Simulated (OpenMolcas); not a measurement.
**Run report: Ti³⁺, multiconfigurational calculation**

System: Ti³⁺, among 4 point charges of −1.6 e at 1.75 Å, tetrahedron (Td), whose field is part of the energies.
Method: state-averaged CASSCF, active space 1 electron in the shell 3d, basis ANO-RCC-VDZP, DKH2 scalar Hamiltonian, spin-orbit coupling by RASSI with atomic mean-field integrals (OpenMolcas).

The program's output (extracts):
```
--- SEWARD ---
Basis set label: TI.ANO-RCC...5S4P2D1F.

      Electronic valence basis set:
      ------------------
      Associated Effective Charge  22.000000 au
      Associated Actual Charge     22.000000 au
      Nuclear Model: Point charge

      Shell  nPrim  nBasis  Cartesian Spherical Contaminant
         s      21       5        X
         p      15       4        X
         d      10       2                 X
         f       6       1                 X
                  Relativistic Douglas-Kroll-Hess integrals:
                    - DKH order of Hamiltonian: 2
                    - DKH order of Properties : 0
                  Atomic mean-field integrals
--- RASSCF ---
Wave function specifications:
      -----------------------------

      Number of closed shell electrons          18
      Number of electrons in active shells       1
      Max number of holes in RAS1 space          0
      Max nr of electrons in RAS3 space          0
      Number of inactive orbitals                9
      Number of active orbitals                  5
      Number of secondary orbitals              20
      Spin quantum number                      0.5
      State symmetry                             1
Orbital specifications:
      -----------------------

      Symmetry species                           1
                                                 a
      Frozen orbitals                            0
      Inactive orbitals                          9
      Active orbitals                            5
      RAS1 orbitals                              0
      RAS2 orbitals                              5
      RAS3 orbitals                              0
      Secondary orbitals                        20
      Deleted orbitals                           0
      Number of basis functions                 34
      Number of CSFs                             5
      Number of root(s) required                 5
      Iter CI   SX   CI       RASSCF       Energy    max ROT     max BLB   max BLB  Level Ln srch  Step   QN
          iter iter root      energy       change     param      element    value   shift minimum  type update
 Nr of preliminary CI iterations:   1
        1   1    7    0  -856.81839588    0.00E+00  -1.62E-01*   7  20 1 -2.36E-01*  0.45   0.00    SX    NO
        2   1    7    0  -856.89343362   -7.50E-02* -3.35E-02    9  22 1  3.83E-02*  0.54   0.00    SX    NO
        3   1    6    0  -856.89606665   -2.63E-03* -1.06E-02    9  10 1  7.27E-03*  0.55   0.00    SX    NO
        4   1    6    0  -856.89634127   -2.75E-04* -3.59E-03    9  10 1  3.53E-03*  0.55   0.00    SX    NO
        5   1    6    0  -856.89637619   -3.49E-05* -2.15E-03    9  10 1  1.72E-03*  0.55   1.61    LS   YES
        6   1    6    0  -856.89638198   -5.79E-06*  3.24E-04    7  11 1  6.36E-04*  0.55   1.01    QN   YES
        7   1    5    0  -856.89638262   -6.43E-07*  2.28E-04    7  11 1  2.73E-04*  0.55   1.70    LS   YES
        8   1    5    0  -856.89638275   -1.32E-07* -8.99E-05    6  29 1  3.63E-05   0.55   1.00    QN   YES
        9   1    4    0  -856.89638276   -8.13E-09   3.43E-05    8  18 1  1.47E-05   0.55   1.38    QN   YES
      Convergence after  9 iterations
       10   1    4    0  -856.89638276   -8.48E-10   3.43E-05    7  17 1  1.28E-06   0.55   1.38    QN   YES
      Natural orbitals and occupation numbers for root  1
      sym 1:   0.000000  -0.000000   1.000000  -0.000000   0.000000
      Natural orbitals and occupation numbers for root  2
      sym 1:   0.000000   0.000000   0.000000   0.000000   1.000000
      Natural orbitals and occupation numbers for root  3
      sym 1:   0.000000   1.000000  -0.000000  -0.000000   0.000000
::    RASSCF root number  1 Total energy:   -856.90668910
::    RASSCF root number  2 Total energy:   -856.90668910
::    RASSCF root number  3 Total energy:   -856.88951187
::    RASSCF root number  4 Total energy:   -856.88951187
::    RASSCF root number  5 Total energy:   -856.88951187
--- RASSI ---
SPIN-FREE ENERGIES:
  (Shifted by EMIN (a.u.) =       -856.9066890975)

 SF State       Relative EMIN(au)   Rel lowest level(eV)    D:o, cm**(-1)      L_eff

     1             0.0000000000        0.0000000000              0.0000         2.0
     2             0.0000000000        0.0000000000              0.0000         2.0
     3             0.0171772244        0.4674160881           3769.9650         2.0
     4             0.0171772244        0.4674160881           3769.9650         2.0
     5             0.0171772244        0.4674160881           3769.9650         2.0
     Dipole printing threshold changed to   1.00000000E+00

++ Dipole transition strengths (spin-free states):
   -----------------------------------------------
     for osc. strength at least  1.00000000E+00

  ( Max oscillator strength is only    1.5061677457703373E-005 )
--
Eigenvalues of complex Hamiltonian:
   -----------------------------------
  (Shifted by EMIN (a.u.) =       -856.9066890975)

 SO State       Relative EMIN(au)   Rel lowest level(eV)    D:o, cm**(-1)     J-value

     1            -0.0000383665        0.0000000000              0.0000         1.2
     2            -0.0000383665        0.0000000000              0.0000         1.1
     3            -0.0000383665        0.0000000000              0.0000         2.0
     4            -0.0000383665        0.0000000000              0.0000         2.0
     5             0.0169118520        0.4612389429           3720.1430         1.1
     6             0.0169118520        0.4612389429           3720.1430         1.1
     7             0.0169118520        0.4612389429           3720.1430         1.9
     8             0.0169118520        0.4612389429           3720.1430         1.9
     9             0.0177847022        0.4849904054           3911.7114         1.9
    10             0.0177847022        0.4849904054           3911.7114         1.9
Weights of the five most important spin-orbit-free states for each spin-orbit state.

 SO State  Total energy (au)           Spin-free states, spin, and weights
 -------------------------------------------------------------------------------------------------------
    1        -0.000038       2 0.5  0.9948    1 0.5  0.0029    5 0.5  0.0014    4 0.5  0.0005    3 0.5  0.0004
    2        -0.000038       2 0.5  0.8723    1 0.5  0.1254    5 0.5  0.0015    3 0.5  0.0004    4 0.5  0.0004
    3        -0.000038       1 0.5  0.9948    2 0.5  0.0029    3 0.5  0.0011    4 0.5  0.0010    5 0.5  0.0002
    4        -0.000038       1 0.5  0.8723    2 0.5  0.1254    4 0.5  0.0011    3 0.5  0.0011    5 0.5  0.0000
    5         0.016912       5 0.5  0.6652    4 0.5  0.1663    3 0.5  0.1663    2 0.5  0.0020    1 0.5  0.0002
    6         0.016912       5 0.5  0.6652    4 0.5  0.1663    3 0.5  0.1663    2 0.5  0.0020    1 0.5  0.0002
    7         0.016912       3 0.5  0.4989    4 0.5  0.4989    1 0.5  0.0020    2 0.5  0.0002    5 0.5  0.0000
    8         0.016912       3 0.5  0.4989    4 0.5  0.4989    1 0.5  0.0020    2 0.5  0.0002    5 0.5  0.0000
    9         0.017785       4 0.5  0.3333    3 0.5  0.3333    5 0.5  0.3333    1 0.5  0.0000    2 0.5  0.0000
   10         0.017785       4 0.5  0.3333    3 0.5  0.3333    5 0.5  0.3333    1 0.5  0.0000    2 0.5  0.0000
 -------------------------------------------------------------------------------------------------------
```

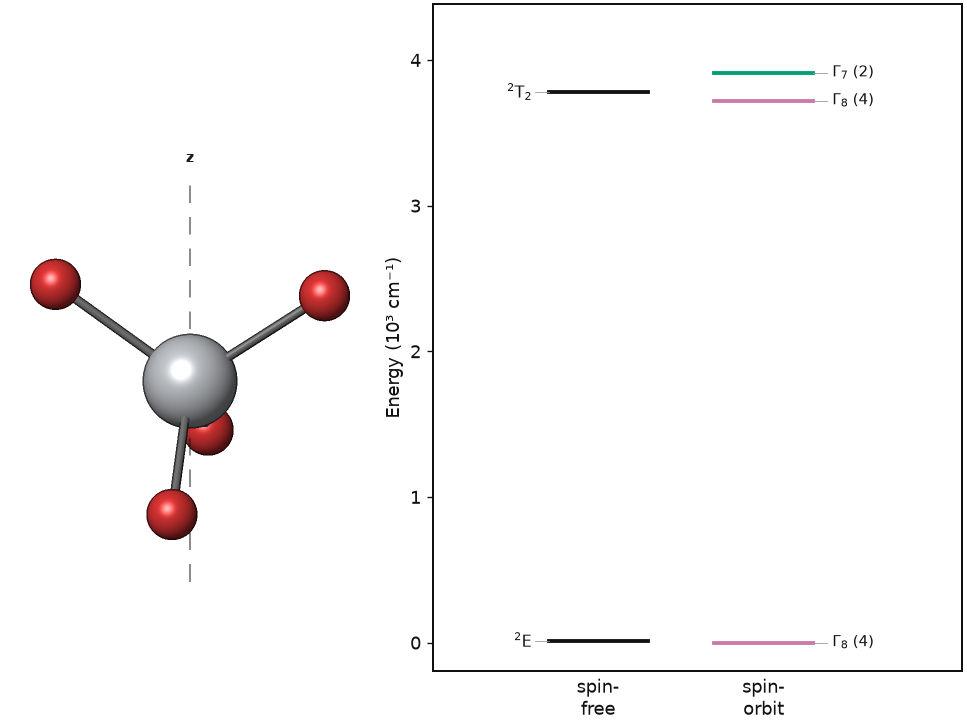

Ti³⁺ (3d) among 4 point charges of −1.6 e at 1.75 Å, arranged as: tetrahedron (Td), with its levels. Labels give the representation in O, Td, D4 or D3 as the site allows (double group for half-integer spin) where it could be assigned and, in brackets, the degeneracy; spin-free states, where drawn, share the zero of the spin-orbit levels. The ground level is Γ₈, 4-fold degenerate, 100 % from states of spin multiplicity 2. The next level lies at 3,720 cm⁻¹ (Γ₈). The lowest spin-free state is ²E, from the free-ion D term; of the same spin there follows at 3,770 cm⁻¹ (²T₂) above it. A ligand-field fit to the spin-free states gives |10Dq| = 3,770 cm⁻¹.

Input file:
```
&GATEWAY
Coord
1

Ti 0.0 0.0 0.0
Basis=ANO-RCC-VDZP
Group=NoSym
NoMove
AngMom=0.0 0.0 0.0
AMFI
XField
4 Angstrom 0
1.010363 1.010363 1.010363 -1.600000
1.010363 -1.010363 -1.010363 -1.600000
-1.010363 1.010363 -1.010363 -1.600000
-1.010363 -1.010363 1.010363 -1.600000
&SEWARD
&RASSCF
FileOrb=start.orb
Symmetry=1
Spin=2
nActEl=1 0 0
Inactive=9
Ras2=5
CIRoot=5 5 1
SDav=5
CIMx=300
Iter=120 100
PrWF=0.3
OrbListing=Nothing
MaxOrb=0
>>> COPY $Project.JobIph JOB001
&RASSI
NrOfJobIphs=1 5
1 2 3 4 5
IphNames
JOB001
EJob
SpinOrbit
DIPRint=1.0
SOCoupling=1000.0
Subsets=2
Property=9
'ANGMOM' 1 'ANGMOM' 2 'ANGMOM' 3 'MLTPL  1' 1 'MLTPL  1' 2 'MLTPL  1' 3
'AMFI' 1 'AMFI' 2 'AMFI' 3
SOProperty=3
'ANGMOM' 1 'ANGMOM' 2 'ANGMOM' 3
```

The file start.orb holds starting orbitals from an earlier step. A driver script formed the levels outside the program, from RASSI's spin-orbit matrix and the active-space energies, averaged over the components of each term or state.

Key numbers:

```
                                 quantity                      value
                                  outcome                  converged
      energy of the lowest spin-free term         −856.90669 hartree
    energy of the lowest spin-orbit level         −856.90673 hartree
largest spread among components of a term                   0.0 cm⁻¹
                                 hardware  1 CPU thread, shared host
                                wall time                      1.1 s
```

Remarks:

Caveats: point charges lack covalency, field too small at true ligand charges.
